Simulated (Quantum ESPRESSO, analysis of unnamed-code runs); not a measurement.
## Vibrations at H_i in MgO (Fm-3m) from displaced atoms (Quantum ESPRESSO)

Aim: the highest vibrational modes at H_i in MgO (Fm-3m), charge 0, from forces under small displacements. Model: a cell of 54 host atoms with 1 H put in.

Main program and level: Quantum ESPRESSO 7.5; Quantum ESPRESSO plane-wave DFT, PBEsol, GBRV 1.5 PBEsol potentials; relaxation and finite-displacement force constants of a defect supercell.

**1. Starting point**

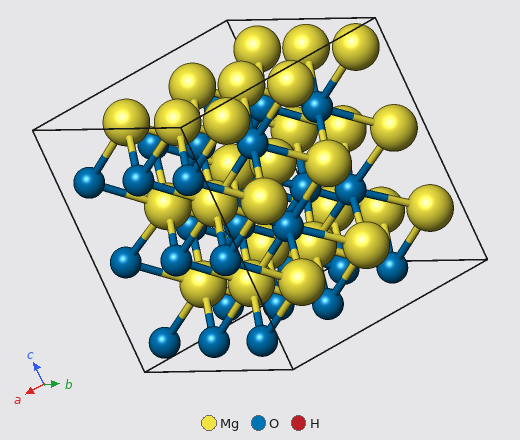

The starting structure, seen slightly off an axis (magnesium yellow, oxygen blue, hydrogen red). H lies hidden behind other atoms in this view.

The cell holds 55 atoms: 27 Mg, 27 O and 1 H. Its edges and angles: a = 8.941 Å, b = 8.941 Å, c = 8.941 Å, α = 60.0°, β = 60.0°, γ = 60.0°. It derives from MgO. Nearest the centre at fractional (0.417, 0.583, 0.583): H55 at 0.15 Å, O28 at 1.08 Å, Mg35 at 1.08 Å, O34 at 2.23 Å, O16 at 2.25 Å, Mg47 at 2.30 Å, Mg51 at 2.34 Å, Mg29 at 2.37 Å.

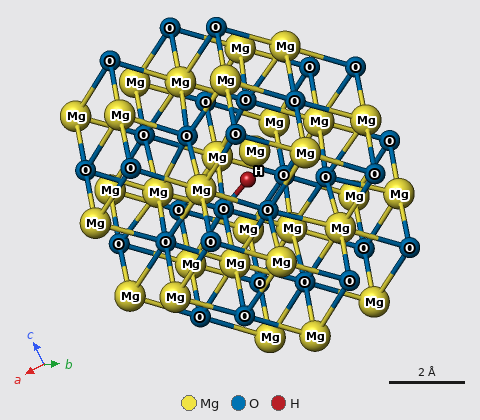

The atoms within 5 Å of the centre.

The host's cell was relaxed beforehand at this level; the supercell's shortest repeat is 8.9 Å, and it is sampled at the zone centre.

**2. Relaxation**

Harmonic modes want a structure without forces; the start is slightly displaced and has no symmetry.

The input, pw.in:

```
&CONTROL
  calculation = 'relax'
  prefix = 'pwscf'
  outdir = './tmp'
  pseudo_dir = './pseudo'
  tprnfor = .true.
  disk_io = 'low'
  nstep = 90
  forc_conv_thr = 0.00047
  etot_conv_thr = 0.0001
/
&SYSTEM
  ibrav = 0
  nat = 55
  ntyp = 3
  ecutwfc = 45
  ecutrho = 360
  nbnd = 225
  occupations = 'smearing'
  smearing = 'fd'
  degauss = 0.00073499
  nspin = 2
  starting_magnetization(1) = 0.05
  starting_magnetization(2) = 0.0833
  starting_magnetization(3) = 0.5
  tot_magnetization = 1
  nosym = .true.
/
&ELECTRONS
  conv_thr = 6d-08
  electron_maxstep = 100
  mixing_beta = 0.3
/
&IONS
  ion_dynamics = 'bfgs'
/
ATOMIC_SPECIES
Mg    24.3050 mg_pbesol_v1.4.uspp.F.UPF
O     15.9990 o_pbesol_v1.2.uspp.F.UPF
H      1.0080 h_pbesol_v1.4.uspp.F.UPF
CELL_PARAMETERS angstrom
   0.0000000000    6.3223203595    6.3223203595
   6.3223203595    0.0000000000    6.3223203595
   6.3223203595    6.3223203595    0.0000000000
ATOMIC_POSITIONS crystal
Mg     0.0000277321   -0.0006781370    0.0006810556
O      0.1660074243    0.1649731813    0.1662471814
Mg     0.0009346234   -0.0021024063    0.3355784331
O      0.1684071716    0.1657728928    0.4994216682
Mg    -0.0012635402    0.0011941389    0.6657226280
O      0.1637043838    0.1685432348    0.8331064045
Mg    -0.0014591755    0.3304229066   -0.0016003129
O      0.1657638047    0.5015464493    0.1645624527
Mg    -0.0033932657    0.3307554692    0.3362830967
O      0.1673825837    0.4995529138    0.4991690122
Mg     0.0000876222    0.3309241290    0.6654455525
O      0.1729669713    0.4841201269    0.8396181860
Mg     0.0003953981    0.6648866493    0.0017028581
O      0.1670058790    0.8331454462    0.1665895357
Mg     0.0031555102    0.6667350285    0.3303584694
O      0.1816485953    0.8197672697    0.4952126990
Mg     0.0040382484    0.6644369150    0.6673744999
O      0.1688618592    0.8325063638    0.8313149340
Mg     0.3342884910   -0.0011129732    0.0006650788
O      0.5001134229    0.1649502036    0.1699662057
Mg     0.3326937211    0.0009415625    0.3328737267
O      0.5004883851    0.1657127974    0.4981371948
Mg     0.3320556343   -0.0018624324    0.6706614583
O      0.4993465129    0.1625930449    0.8355216290
Mg     0.3352585338    0.3343904595   -0.0021560183
O      0.4983567822    0.5007687543    0.1675335553
Mg     0.3349297012    0.3307214563    0.3353516101
O      0.5031762410    0.4953910915    0.5010064291
Mg     0.3278272197    0.3387027709    0.6589568990
O      0.5134214816    0.4943259331    0.8337453145
Mg     0.3337516787    0.6654419650    0.0011674198
O      0.4994375361    0.8352798990    0.1672163198
Mg     0.3330330234    0.6469402615    0.3377462163
O      0.5049285176    0.8177292146    0.4914595544
Mg     0.3407414955    0.6493919943    0.6858874536
O      0.5015686814    0.8329343490    0.8322519824
Mg     0.6674649559    0.0008683369   -0.0012868685
O      0.8313964280    0.1684157106    0.1661511278
Mg     0.6656821400    0.0016010070    0.3318160460
O      0.8357328904    0.1647244083    0.4999067166
Mg     0.6657188999    0.0006663594    0.6662121911
O      0.8347914751    0.1660693792    0.8291908745
Mg     0.6681246904    0.3277326142    0.0005505945
O      0.8323567404    0.5028247856    0.1656372784
Mg     0.6661700483    0.3367936154    0.3301837391
O      0.8312200724    0.5014633818    0.5019571357
Mg     0.6683470312    0.3446852105    0.6534183303
O      0.8329755594    0.4984756412    0.8335696557
Mg     0.6673848570    0.6689309319   -0.0037496529
O      0.8346777770    0.8320205029    0.1676139171
Mg     0.6655248028    0.6611626590    0.3305998171
O      0.8325229335    0.8334321549    0.4999200618
Mg     0.6693070576    0.6679506044    0.6621119961
O      0.8332793173    0.8341876718    0.8308864627
H      0.3984587819    0.5990675791    0.5842925157
K_POINTS gamma
```

On the command line:

```sh
$ OMP_NUM_THREADS=1 mpirun -n 4 pw.x -in pw.in > pw.out
```

Log:

```text
[shortened: banners, details of potentials and solvers, and blank lines are left out]
     gamma-point specific algorithms are used
     one sub-group per band group will be used
     scalapack distributed-memory algorithm (size of sub-group:  2*  2 procs)
     bravais-lattice index     =            0
     lattice parameter (alat)  =      16.8963  a.u.
     unit-cell volume          =    3410.7987 (a.u.)^3
     number of atoms/cell      =           55
     number of atomic types    =            3
     number of electrons       =       433.00 (up: 217.00, down: 216.00)
     number of Kohn-Sham states=          225
     kinetic-energy cutoff     =      45.0000  Ry
     charge density cutoff     =     360.0000  Ry
     scf convergence threshold =      6.0E-08
     mixing beta               =       0.3000
     number of iterations used =            8  plain     mixing
     energy convergence thresh.=      1.0E-04
     force convergence thresh. =      4.7E-04
     Exchange-correlation= SLA  PW   PSX  PSC
                           (   1   4  10   8   0   0   0)
     nstep                     =           90
     crystal axes: (cart. coord. in units of alat)
               a(1) = (   0.000000   0.707107   0.707107 )
               a(2) = (   0.707107   0.000000   0.707107 )
               a(3) = (   0.707107   0.707107   0.000000 )
     PseudoPot. # 1 for Mg read from file:
     mg_pbesol_v1.4.uspp.F.UPF
     Pseudo is Ultrasoft, Zval = 10.0
[...]
PseudoPot. # 2 for O  read from file:
     o_pbesol_v1.2.uspp.F.UPF
     Pseudo is Ultrasoft + core correction, Zval =  6.0
[...]
PseudoPot. # 3 for H  read from file:
     h_pbesol_v1.4.uspp.F.UPF
     Pseudo is Ultrasoft, Zval =  1.0
     atomic species   valence    mass     pseudopotential
     Mg               10.00    24.30500     Mg( 1.00)
     O                 6.00    15.99900     O ( 1.00)
     H                 1.00     1.00800     H ( 1.00)
     Starting magnetic structure
     atomic species   magnetization
     Mg              0.050
     O               0.083
     H               0.500
     No symmetry found
     site n.     atom                  positions (alat units)
         1        Mg     tau(   1) = (   0.0000021   0.0005012  -0.0004599  )
         2        O      tau(   2) = (   0.2342082   0.2349395   0.2340386  )
         3        Mg     tau(   3) = (   0.2358032   0.2379507  -0.0008257  )
         4        O      tau(   4) = (   0.4703636   0.4722263   0.2363010  )
[...]
number of k points=     1  Fermi-Dirac smearing, width (Ry)=  0.0007
                       cart. coord. in units 2pi/alat
        k(    1) = (   0.0000000   0.0000000   0.0000000), wk =   1.0000000
     Dense  grid:   196575 G-vectors     FFT dimensions: ( 108, 108, 108)
     Smooth grid:    69672 G-vectors     FFT dimensions: (  75,  75,  75)
     Check: negative core charge=   -0.000002
     Generating pointlists ...
     new r_m :   0.0462 (alat units)  0.7802 (a.u.) for type    1
     new r_m :   0.0549 (alat units)  0.9275 (a.u.) for type    2
     new r_m :   0.0462 (alat units)  0.7802 (a.u.) for type    3
     starting charge     424.8938, renormalised to     433.0000
     Self-consistent Calculation
     iteration #  1     ecut=    45.00 Ry     beta= 0.30
     total energy              =   -4254.31067549 Ry
     estimated scf accuracy    <      10.52258193 Ry
     total magnetization       =     1.00 Bohr mag/cell
     absolute magnetization    =     2.49 Bohr mag/cell
     iteration #  2     ecut=    45.00 Ry     beta= 0.30
     total energy              =   -4255.38252854 Ry
     estimated scf accuracy    <       1.22913367 Ry
     total magnetization       =     1.00 Bohr mag/cell
[...]
[... 296 further cycles ...]
[...]
iteration #  6     ecut=    45.00 Ry     beta= 0.30
     total energy              =   -4256.02431396 Ry
     estimated scf accuracy    <          6.5E-10 Ry
     total magnetization       =     1.00 Bohr mag/cell
     absolute magnetization    =     1.04 Bohr mag/cell
     iteration #  7     ecut=    45.00 Ry     beta= 0.30
     Magnetic moment per site  (integrated on atomic sphere of radius R)
     atom   1 (R=0.046)  charge=  5.8947  magn=  0.0007
     atom   2 (R=0.044)  charge=  1.8633  magn=  0.0035
     atom   3 (R=0.046)  charge=  5.8943  magn=  0.0010
     atom   4 (R=0.044)  charge=  1.8633  magn=  0.0035
[...]
End of self-consistent calculation
 ------ SPIN UP ------------
          k = 0.0000 0.0000 0.0000 (  8631 PWs)   bands (ev):
   -64.4154 -64.4138 -64.4127 -64.2761 -64.2737 -64.2713 -64.1680 -64.1655
   -64.1645 -64.1596 -64.1577 -64.1574 -64.1567 -64.1563 -64.1546 -64.1186
   -64.1159 -64.1149 -64.0870 -64.0848 -64.0840 -64.0807 -64.0777 -64.0763
   -64.0680 -64.0636 -64.0036 -31.4618 -31.4529 -31.4515 -31.3835 -31.3809
[...]
15.2838
 ------ SPIN DOWN ----------
          k = 0.0000 0.0000 0.0000 (  8631 PWs)   bands (ev):
   -64.4089 -64.4073 -64.4062 -64.2706 -64.2682 -64.2658 -64.1641 -64.1615
   -64.1605 -64.1546 -64.1527 -64.1524 -64.1517 -64.1513 -64.1496 -64.1148
   -64.1121 -64.1111 -64.0832 -64.0809 -64.0801 -64.0765 -64.0735 -64.0721
   -64.0642 -64.0598 -64.0004 -31.4524 -31.4438 -31.4424 -31.3763 -31.3738
[...]
15.3476
     the spin up/dw Fermi energies are    12.9488   10.4499 ev
!    total energy              =   -4256.02431396 Ry
     estimated scf accuracy    <          6.0E-11 Ry
     smearing contrib. (-TS)   =       0.00000000 Ry
     internal energy E=F+TS    =   -4256.02431396 Ry
     The total energy is F=E-TS. E is the sum of the following terms:
     one-electron contribution =   -2348.27414177 Ry
     hartree contribution      =    1301.84901014 Ry
     xc contribution           =    -651.43841469 Ry
     ewald contribution        =   -2558.16076764 Ry
     total magnetization       =     1.00 Bohr mag/cell
     absolute magnetization    =     1.04 Bohr mag/cell
     convergence has been achieved in   7 iterations
     Forces acting on atoms (cartesian axes, Ry/au):
     atom    1 type  1   force =     0.00026705   -0.00014127    0.00012870
     atom    2 type  2   force =     0.00011872    0.00003496   -0.00008376
     atom    3 type  1   force =    -0.00022973    0.00030969    0.00021785
     atom    4 type  2   force =     0.00009190    0.00010535    0.00003480
[...]
Total force =     0.002156     Total SCF correction =     0.000026
     Energy error            =      1.1E-05 Ry
     Gradient error          =      5.2E-04 Ry/Bohr
     number of scf cycles    =  42
     number of bfgs steps    =  41
     energy             old  =   -4256.0243029995 Ry
     energy             new  =   -4256.0243139640 Ry
     CASE: energy            _new < energy            _old
     new trust radius        =       0.0042582560 bohr
     new conv_thr            =       0.0000000006 Ry
ATOMIC_POSITIONS (crystal)
Mg              -0.0010032242        0.0002346381        0.0010892007
O                0.1671232969        0.1625723909        0.1691434234
Mg              -0.0015250238       -0.0009598187        0.3354715309
O                0.1671067952        0.1625556358        0.5025883458
[...]
Check: negative core charge=   -0.000002
     Generating pointlists ...
     Self-consistent Calculation
     iteration #  1     ecut=    45.00 Ry     beta= 0.30
     total energy              =   -4256.02432087 Ry
     estimated scf accuracy    <       0.00000508 Ry
     total magnetization       =     1.00 Bohr mag/cell
     absolute magnetization    =     1.04 Bohr mag/cell
     iteration #  2     ecut=    45.00 Ry     beta= 0.30
     total energy              =   -4256.02432065 Ry
     estimated scf accuracy    <       0.00000142 Ry
     total magnetization       =     1.00 Bohr mag/cell
[...]
iteration #  5     ecut=    45.00 Ry     beta= 0.30
     total energy              =   -4256.02432082 Ry
     estimated scf accuracy    <          3.1E-09 Ry
     total magnetization       =     1.00 Bohr mag/cell
     absolute magnetization    =     1.04 Bohr mag/cell
     iteration #  6     ecut=    45.00 Ry     beta= 0.30
     Magnetic moment per site  (integrated on atomic sphere of radius R)
     atom   1 (R=0.046)  charge=  5.8947  magn=  0.0007
     atom   2 (R=0.044)  charge=  1.8633  magn=  0.0035
     atom   3 (R=0.046)  charge=  5.8942  magn=  0.0010
     atom   4 (R=0.044)  charge=  1.8633  magn=  0.0035
[...]
End of self-consistent calculation
 ------ SPIN UP ------------
          k = 0.0000 0.0000 0.0000 (  8631 PWs)   bands (ev):
   -64.4154 -64.4148 -64.4136 -64.2744 -64.2716 -64.2704 -64.1676 -64.1653
   -64.1644 -64.1597 -64.1578 -64.1577 -64.1572 -64.1569 -64.1551 -64.1198
   -64.1176 -64.1156 -64.0862 -64.0841 -64.0827 -64.0799 -64.0777 -64.0770
   -64.0666 -64.0648 -64.0035 -31.4624 -31.4534 -31.4524 -31.3838 -31.3815
[...]
15.2841
 ------ SPIN DOWN ----------
          k = 0.0000 0.0000 0.0000 (  8631 PWs)   bands (ev):
   -64.4088 -64.4083 -64.4071 -64.2689 -64.2661 -64.2649 -64.1637 -64.1613
   -64.1605 -64.1547 -64.1528 -64.1527 -64.1522 -64.1520 -64.1501 -64.1160
   -64.1138 -64.1118 -64.0824 -64.0803 -64.0789 -64.0757 -64.0735 -64.0728
   -64.0628 -64.0610 -64.0004 -31.4529 -31.4442 -31.4432 -31.3766 -31.3744
[...]
15.3479
     the spin up/dw Fermi energies are    12.9490   10.4502 ev
!    total energy              =   -4256.02432082 Ry
     estimated scf accuracy    <          3.5E-10 Ry
     smearing contrib. (-TS)   =       0.00000000 Ry
     internal energy E=F+TS    =   -4256.02432082 Ry
     The total energy is F=E-TS. E is the sum of the following terms:
     one-electron contribution =   -2348.28103795 Ry
     hartree contribution      =    1301.85269408 Ry
     xc contribution           =    -651.43856031 Ry
     ewald contribution        =   -2558.15741664 Ry
     total magnetization       =     1.00 Bohr mag/cell
     absolute magnetization    =     1.04 Bohr mag/cell
     convergence has been achieved in   6 iterations
     Forces acting on atoms (cartesian axes, Ry/au):
     atom    1 type  1   force =     0.00010554   -0.00007342    0.00012456
     atom    2 type  2   force =    -0.00006698    0.00000241   -0.00014568
     atom    3 type  1   force =    -0.00014262    0.00023412    0.00010938
     atom    4 type  2   force =    -0.00002768    0.00013002   -0.00005814
[...]
Total force =     0.001651     Total SCF correction =     0.000064
     Energy error            =      6.9E-06 Ry
     Gradient error          =      3.7E-04 Ry/Bohr
     bfgs converged in  43 scf cycles and  42 bfgs steps
     (criteria: energy <  1.0E-04 Ry, force <  4.7E-04 Ry/Bohr)
     End of BFGS Geometry Optimization
     Final energy             =   -4256.0243208221 Ry
Begin final coordinates
ATOMIC_POSITIONS (crystal)
Mg              -0.0010032242        0.0002346381        0.0010892007
O                0.1671232969        0.1625723909        0.1691434234
Mg              -0.0015250238       -0.0009598187        0.3354715309
O                0.1671067952        0.1625556358        0.5025883458
[...]
End final coordinates
   JOB DONE.
```

Run time: 26 min. Hardware: 4 MPI ranks of Arm Neoverse V2, shared host; peak memory 1.6 GiB; 1.8 h of CPU time.

(Continued in part 2 of 2.)

[Logs are printed without paths, hosts, clocks, repeated set-up lines and the standing remarks that a program may print on its own settings, such as how far it seeks lower states.]

[Hosts, paths, dates, database ids (printed as entryN), source tags and the programs' standing remarks are cut or masked in the printed files.]
